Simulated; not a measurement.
AlTl: geometry relaxation (part 1 of 2)

- system: AlTl (R-3m, 8 atoms in the cell)
- method: DFT PBEsol, scalar-relativistic, plane waves, PAW, no spin polarisation

The structure derives from a Materials Project entry. It belongs to a series of runs on one base structure; here: 4 of 8 Al sites taken by Tl, cell and atoms relaxed. Figures and captions count atoms from 1; the log counts them from 0 in places.

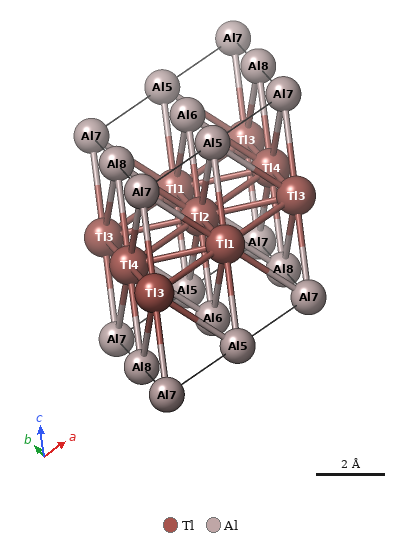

**Figure 1.** The structure as given in the input (ball-and-stick view of the cell of the calculation, seen slightly off an axis; atoms are numbered from 1 in the order of the input). An atom can appear more than once, as a periodic image.

### Key numbers

- outcome: converged
- space group (tolerance 0.01 Å): R-3m (166)
- electrons treated: 64
- free energy: −47278.6558 eV
- Fermi energy: 9.229 eV
- gap on the k-point mesh: none (metallic)
- pressure: 0.06 GPa
- final volume: 184.51 Å³
- largest force (length of the vector) at the end: under 0.001 eV/Å
- final cell: a = 6.441 Å, b = 6.441 Å, c = 6.340 Å, α = 59.47°, β = 59.47°, γ = 60.00°
- hardware: 1 thread of Intel Xeon @ 2.90GHz (Ice Lake), 32 GiB of memory available, shared host
- wall time: 84 s
- peak memory: 0.71 GiB

### Remarks

Spin–orbit coupling is left out, which matters for Tl.

### Input
```yaml
crystal:
  lattice:
    - [0.0, 4.4271910821, -4.4271910821]
    - [4.4271910821, 4.4271910821, 0.0]
    - [4.4271910821, 0.0, -4.4271910821]
  atoms:
    - { symbol: Tl, position: [0.5, 0.0, 0.5] }
    - { symbol: Tl, position: [0.5, 0.5, 0.5] }
    - { symbol: Tl, position: [0.0, 0.0, 0.5] }
    - { symbol: Tl, position: [0.0, 0.5, 0.5] }
    - { symbol: Al, position: [0.5, 0.0, 0.0] }
    - { symbol: Al, position: [0.5, 0.5, 0.0] }
    - { symbol: Al, position: [0.0, 0.0, 0.0] }
    - { symbol: Al, position: [0.0, 0.5, 0.0] }
basis:
  ecutwfc: 420
kpoints:
  mp_grid: { grid: [8, 8, 8] }
hamiltonian:
  xc: pbesol
scf:
  occupations: { method: gaussian, width: 0.1 }
output:
  forces: true
  stress: true
  eigenvalues: true
  write_density: true
  write_potential: true
  elf: true
  volumetric_format: npy
relax:
  adjacent_minimum: "off"
  f_tol: 0.015
  max_steps: 60
  cell: { stress_tol: 0.15 }
```

Launched with:
```bash
dft run input.yaml --threads 1 --pin off --max-ram 2560MiB --backend cpu --events-out ev --progress --plain --runs-dir out
```

### The program's output
```
Engine: dft, x86_64-unknown-linux-gnu
Pseudopotentials: kind: paw
Pseudopotential: Tl, paw, valence charge 13, recommended cutoff 420 eV (normal), Tl.paw
Pseudopotential: Al, paw, valence charge 3, recommended cutoff 420 eV (normal), Al.paw
Functional definition: PBEsol
  exchange = pbesol_x
  correlation = pbesol_c
Crystal: 8 atoms, lattice volume = 173.546 Å³
Basis set: ecut = 420 eV, 3383 PW (Γ), exchange–correlation on 90×90×90 points (8 copies of the dense FFT grid, shifted against one another)
Bands: 40, of which v1, the nominal top of the filled ones, is band 32 counted from 1 (31 counted from 0)
Symmetry: 48 space group operations
Space group: R-3m (ITA 166), of the structure as read, at distance tolerance 5.6e-5 Å
k-points: 65 of 512
Non-local potential: Tl, projectors of the file, l = 0: 2, l = 1: 2, l = 2: 2, l = 3: 1
Non-local potential: Al, projectors of the file, l = 0: 2, l = 1: 2, l = 2: 1
PAW form: soft (Blöchl's): semilocal exchange-correlation on the pseudo side does not see the compensation charge
PAW frozen core: Tl, regenerated for the run's functional, and the local potential with it (the file was generated under x = pbe(κ = 0.804, μ = 0.2195149727645171), c = pbe(β = 0.06672455060314922))
PAW frozen core: Al, regenerated for the run's functional, and the local potential with it (the file was generated under x = pbe(κ = 0.804, μ = 0.2195149727645171), c = pbe(β = 0.06672455060314922))
PAW one-centre angular grid: Tl, 590 points (default); XC on 64 Gauss nodes
PAW one-centre angular grid: Al, 110 points (default); XC on 64 Gauss nodes
Initial density: superposition of atomic densities (neutral atoms: chi_scale 0, normalization atom), corrected by the library's trained network
Initial wavefunctions: pseudopotential atomic-orbital guess
Functional: x = pbesol(κ = 0.804, μ = 0.12345679012345678), c = pbesol(β = 0.046)
SCF iter   1: F=—  HF=-47278.545306 eV  |F-HF|=—  |Δ(HF+E_count)|=         —  Δρ=3.05e-3  dr2=5.35e-2  ethr=1.77e-3  ⟨swp⟩=6.7  Hψ=10297  notcnv=0  defer=2
preconditioner: auto → Kerker (q_TF=auto, 2.310 Å⁻¹)  [metal: Δε(μ)=0.009 eV  Ē_g=11.160 eV  σ=0.100 eV  W_gap=0.05  n_scr=26 (ndim 8)  ℏωp=22.5 eV  f_vac=0.000  D(μ)=5.14/eV (n_scr^D=26)]
SCF iter   2: F=—  HF=-47278.537528 eV  |F-HF|=—  |Δ(HF+E_count)|=   7.78e-3  Δρ=1.88e-3  dr2=2.34e-2  ethr=8.35e-5  ⟨swp⟩=1.0  Hψ=3120  notcnv=0  defer=4
SCF iter   3: F=—  HF=-47278.530718 eV  |F-HF|=—  |Δ(HF+E_count)|=   6.81e-3  Δρ=2.65e-4  dr2=2.53e-4  ethr=3.66e-5  ⟨swp⟩=2.0  Hψ=3166  notcnv=0  defer=4
SCF iter   4: F=—  HF=-47278.530654 eV  |F-HF|=—  |Δ(HF+E_count)|=   6.41e-5  Δρ=3.79e-5  dr2=3.22e-6  ethr=3.95e-7  ⟨swp⟩=2.1  Hψ=3425  notcnv=0  defer=4
SCF iter   5: F=—  HF=-47278.530704 eV  |F-HF|=—  |Δ(HF+E_count)|=   5.07e-5  Δρ=1.16e-5  dr2=2.52e-7  ethr=5.03e-9  ⟨swp⟩=2.1  Hψ=4382  notcnv=0  defer=4
SCF iter   6: F=-47278.530704 eV  HF=-47278.530704 eV  |F-HF|=4.97e-9  |Δ(HF+E_count)|=   1.71e-8  Δρ=2.93e-6  dr2=1.21e-8  ethr=1.56e-10  ⟨swp⟩=12.0  Hψ=16509  notcnv=0
SCF 1 converged in 6 iterations: F = -47278.530704 eV  dr2 = 1.21e-8
  greatest PAW one-centre occupation: 0.960 electrons in one spin orbital (limit 2), on the Tl atom at site 3 (counted from 0), in its partial waves of l = 2
relax step   1: F+E_penalty+E_count = -47278.53070444 eV  Δ(F+E_penalty+E_count) = +0.000e0 eV  max|allowed force component| = 5.522e-28 eV/Å  Δτ_max = 0.0000 Å  P = +3.431 GPa  Ω = 173.546 Å³  (6 SCF iters, dr2 threshold 1.00e-7 eV, accepted)
Crystal: 8 atoms, lattice volume = 189.053 Å³
Basis set: ecut = 420 eV, 3701 PW (Γ), exchange–correlation on 90×90×90 points (8 copies of the dense FFT grid, shifted against one another)
Initial density: handed on by an earlier stage of this run
Initial wavefunctions: those handed on with the density
iter 1 solved again at ethr=8.39e-5 eV; its pass at ethr=3.10e-3 eV (dr2=5.37e-2 eV) is discarded
SCF iter   1: F=—  HF=-47278.650717 eV  |F-HF|=—  |Δ(HF+E_count)|=         —  Δρ=3.20e-3  dr2=5.43e-2  ethr=8.39e-5  ⟨swp⟩=1.1  Hψ=14637  notcnv=0
preconditioner: auto → Kerker (q_TF=auto, 2.278 Å⁻¹)  [metal: Δε(μ)=0.022 eV  Ē_g=10.900 eV  σ=0.100 eV  W_gap=0.13  n_scr=26 (ndim 8)  ℏωp=21.6 eV  f_vac=0.000  D(μ)=4.35/eV (n_scr^D=26)]
SCF iter   2: F=—  HF=-47278.639004 eV  |F-HF|=—  |Δ(HF+E_count)|=   1.17e-2  Δρ=1.92e-3  dr2=1.86e-2  ethr=8.39e-5  ⟨swp⟩=1.1  Hψ=2612  notcnv=0
SCF iter   3: F=—  HF=-47278.633662 eV  |F-HF|=—  |Δ(HF+E_count)|=   5.34e-3  Δρ=3.59e-4  dr2=5.13e-4  ethr=2.91e-5  ⟨swp⟩=2.0  Hψ=3269  notcnv=0
SCF iter   4: F=—  HF=-47278.633601 eV  |F-HF|=—  |Δ(HF+E_count)|=   6.16e-5  Δρ=7.22e-5  dr2=1.04e-5  ethr=8.01e-7  ⟨swp⟩=2.2  Hψ=3680  notcnv=0
SCF iter   5: F=-47278.633600 eV  HF=-47278.633600 eV  |F-HF|=4.52e-8  |Δ(HF+E_count)|=   5.50e-7  Δρ=1.41e-5  dr2=3.20e-7  ethr=1.25e-9  ⟨swp⟩=11.3  Hψ=21326  notcnv=0
SCF 2 converged in 5 iterations: F = -47278.633600 eV  dr2 = 3.20e-7
  greatest PAW one-centre occupation: 0.961 electrons in one spin orbital (limit 2), on the Tl atom at site 3 (counted from 0), in its partial waves of l = 2
relax step   2: F+E_penalty+E_count = -47278.63360000 eV  Δ(F+E_penalty+E_count) = -1.029e-1 eV  max|allowed force component| = 3.203e-29 eV/Å  Δτ_max = 0.0000 Å  P = -1.018 GPa  Ω = 189.053 Å³  energy of the carried Pulay correction = -4.356e-3 eV  (5 SCF iters, dr2 threshold 8.00e-7 eV, accepted)
Crystal: 8 atoms, lattice volume = 185.425 Å³
Basis set: ecut = 420 eV, 3659 PW (Γ), exchange–correlation on 90×90×90 points (8 copies of the dense FFT grid, shifted against one another)
iter 1 solved again at ethr=3.06e-6 eV; its pass at ethr=3.10e-3 eV (dr2=1.96e-3 eV) is discarded
SCF iter   1: F=—  HF=-47278.650577 eV  |F-HF|=—  |Δ(HF+E_count)|=         —  Δρ=6.78e-4  dr2=1.98e-3  ethr=3.06e-6  ⟨swp⟩=2.1  Hψ=14147  notcnv=0
preconditioner: auto → Kerker (q_TF=auto, 2.285 Å⁻¹)  [metal: Δε(μ)=0.032 eV  Ē_g=10.851 eV  σ=0.100 eV  W_gap=0.18  n_scr=26 (ndim 8)  ℏωp=21.8 eV  f_vac=0.000  D(μ)=4.61/eV (n_scr^D=26)]
SCF iter   2: F=—  HF=-47278.650109 eV  |F-HF|=—  |Δ(HF+E_count)|=   4.67e-4  Δρ=3.91e-4  dr2=6.11e-4  ethr=3.06e-6  ⟨swp⟩=2.2  Hψ=4607  notcnv=0
SCF iter   3: F=—  HF=-47278.650005 eV  |F-HF|=—  |Δ(HF+E_count)|=   1.05e-4  Δρ=8.61e-5  dr2=2.41e-5  ethr=9.55e-7  ⟨swp⟩=2.7  Hψ=4499  notcnv=0
SCF iter   4: F=-47278.649998 eV  HF=-47278.649998 eV  |F-HF|=7.31e-8  |Δ(HF+E_count)|=   6.80e-6  Δρ=1.35e-5  dr2=3.46e-7  ethr=1.25e-9  ⟨swp⟩=8.4  Hψ=18862  notcnv=0
SCF 3 converged in 4 iterations: F = -47278.649998 eV  dr2 = 3.46e-7
relax step   3: F+E_penalty+E_count = -47278.64999776 eV  Δ(F+E_penalty+E_count) = -1.640e-2 eV  max|allowed force component| = 7.953e-29 eV/Å  Δτ_max = 0.0000 Å  P = -0.172 GPa  Ω = 185.425 Å³  energy of the carried Pulay correction = -3.347e-3 eV  (4 SCF iters, dr2 threshold 8.00e-7 eV, accepted)
Crystal: 8 atoms, lattice volume = 184.513 Å³
Basis set: ecut = 420 eV, 3629 PW (Γ), exchange–correlation on 90×90×90 points (8 copies of the dense FFT grid, shifted against one another)
iter 1 solved again at ethr=4.71e-7 eV; its pass at ethr=3.10e-3 eV (dr2=3.02e-4 eV) is discarded
SCF iter   1: F=—  HF=-47278.652564 eV  |F-HF|=—  |Δ(HF+E_count)|=         —  Δρ=3.19e-4  dr2=2.68e-4  ethr=4.71e-7  ⟨swp⟩=2.7  Hψ=14186  notcnv=0
preconditioner: auto → Kerker (q_TF=auto, 2.287 Å⁻¹)  [metal: Δε(μ)=0.010 eV  Ē_g=10.881 eV  σ=0.100 eV  W_gap=0.06  n_scr=26 (ndim 8)  ℏωp=21.9 eV  f_vac=0.000  D(μ)=4.70/eV (n_scr^D=26)]
SCF iter   2: F=—  HF=-47278.652515 eV  |F-HF|=—  |Δ(HF+E_count)|=   4.98e-5  Δρ=2.01e-4  dr2=1.02e-4  ethr=4.19e-7  ⟨swp⟩=1.0  Hψ=2600  notcnv=0
SCF iter   3: F=—  HF=-47278.652486 eV  |F-HF|=—  |Δ(HF+E_count)|=   2.90e-5  Δρ=3.70e-5  dr2=3.62e-6  ethr=1.59e-7  ⟨swp⟩=1.8  Hψ=3368  notcnv=0
SCF iter   4: F=-47278.652484 eV  HF=-47278.652484 eV  |F-HF|=7.41e-9  |Δ(HF+E_count)|=   1.17e-6  Δρ=5.99e-6  dr2=3.99e-8  ethr=9.14e-10  ⟨swp⟩=9.5  Hψ=17537  notcnv=0
the search or the solves at the SCF's close seem to have found levels that the self-consistency loop had missed (the run counts 1). By its estimate they hold under 1e-12 electrons; where the run keeps them, the occupations were computed again with them
SCF 4 converged in 4 iterations: F = -47278.652484 eV  dr2 = 3.99e-8
  Residual-converged pass: ⟨swp⟩=1.0  Hψ=2862  notcnv=0  max |occ|·‖R‖ = 7.0e-9 eV (tolerance 1.0e-8 eV)  dr2=3.99e-8  dr2_onsite=7.40e-9  max |Δocc| = 4.4e-10
relax step   4: F+E_penalty+E_count = -47278.65248447 eV  Δ(F+E_penalty+E_count) = -2.487e-3 eV  max|allowed force component| = 5.421e-29 eV/Å  Δτ_max = 0.0000 Å  P = +0.053 GPa  Ω = 184.513 Å³  energy of the carried Pulay correction = -3.073e-3 eV  (4 SCF iters, dr2 threshold 5.85e-7 eV, accepted)
Initial wavefunctions: pseudopotential atomic-orbital guess (no wavefunctions were taken with the density)
iter 1 solved again at ethr=2.01e-8 eV; its pass at ethr=3.10e-3 eV (dr2=1.29e-5 eV) is discarded
SCF iter   1: F=—  HF=-47278.655718 eV  |F-HF|=—  |Δ(HF+E_count)|=         —  Δρ=9.33e-5  dr2=2.84e-6  ethr=2.01e-8  ⟨swp⟩=3.2  Hψ=18101  notcnv=0
preconditioner: auto → Kerker (q_TF=auto, 2.287 Å⁻¹)  [metal: Δε(μ)=0.010 eV  Ē_g=10.886 eV  σ=0.100 eV  W_gap=0.06  n_scr=26 (ndim 8)  ℏωp=21.9 eV  f_vac=0.000  D(μ)=4.71/eV (n_scr^D=26)]
SCF iter   2: F=—  HF=-47278.655788 eV  |F-HF|=—  |Δ(HF+E_count)|=   7.07e-5  Δρ=4.74e-5  dr2=5.86e-7  ethr=4.43e-9  ⟨swp⟩=2.0  Hψ=3884  notcnv=0
SCF iter   3: F=—  HF=-47278.655789 eV  |F-HF|=—  |Δ(HF+E_count)|=   7.92e-7  Δρ=7.99e-6  dr2=2.90e-8  ethr=9.15e-10  ⟨swp⟩=2.0  Hψ=4238  notcnv=0
SCF iter   4: F=-47278.655789 eV  HF=-47278.655789 eV  |F-HF|=1.75e-10  |Δ(HF+E_count)|=   2.37e-8  Δρ=3.43e-7  dr2=2.87e-10  ethr=1.13e-12  ⟨swp⟩=5.6  Hψ=14990  notcnv=0
SCF 5 converged in 4 iterations: F = -47278.655789 eV  dr2 = 2.87e-10
relax step   5: F+E_penalty+E_count = -47278.65578901 eV  Δ(F+E_penalty+E_count) = -3.305e-3 eV  max|allowed force component| = 5.975e-29 eV/Å  Δτ_max = 0.0000 Å  P = +0.057 GPa  Ω = 184.513 Å³  stress off target by 1.45e-1 GPa  SCF on the basis re-selected at this cell (its energy is not comparable with the rows above)  (4 SCF iters)
```

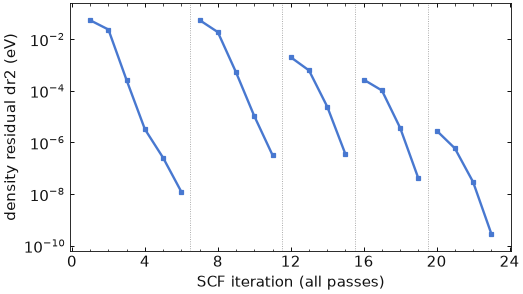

**Figure 2.** Convergence of the self-consistent field: density residual dr2 against the SCF iteration. The dotted lines part the SCF passes of the relaxation: geometry steps, rejected trials and re-solves on a re-selected basis. The 5 passes take 4 to 6 iterations each, 23 in all.

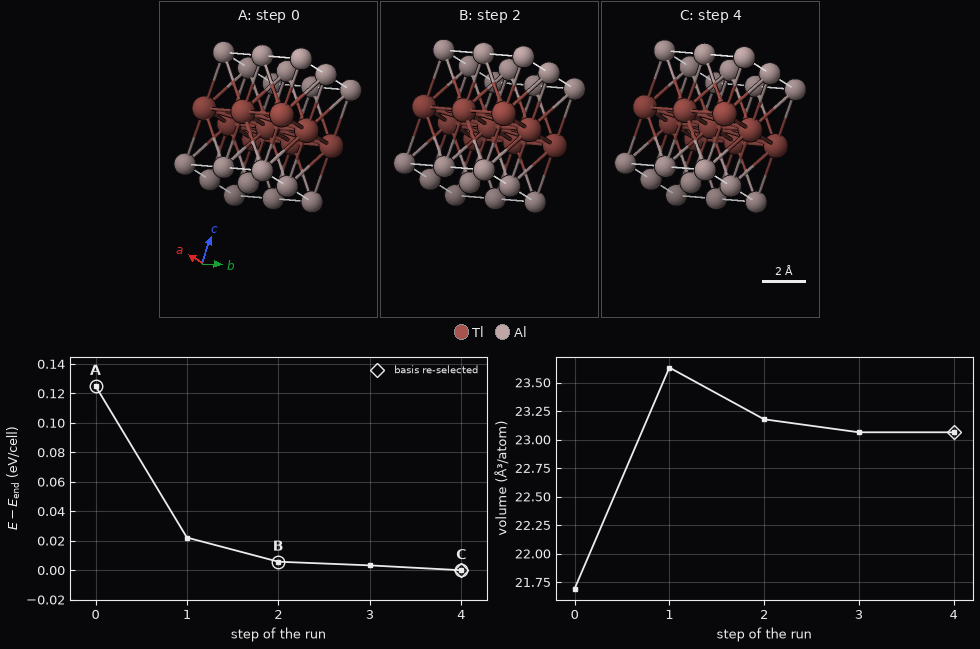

**Figure 3.** Frames of the relaxation (ball-and-stick view of the cell of the calculation, seen at an oblique angle) above the curves, on which the letters mark them (the first geometry is step 0 here and step 1 in the log).
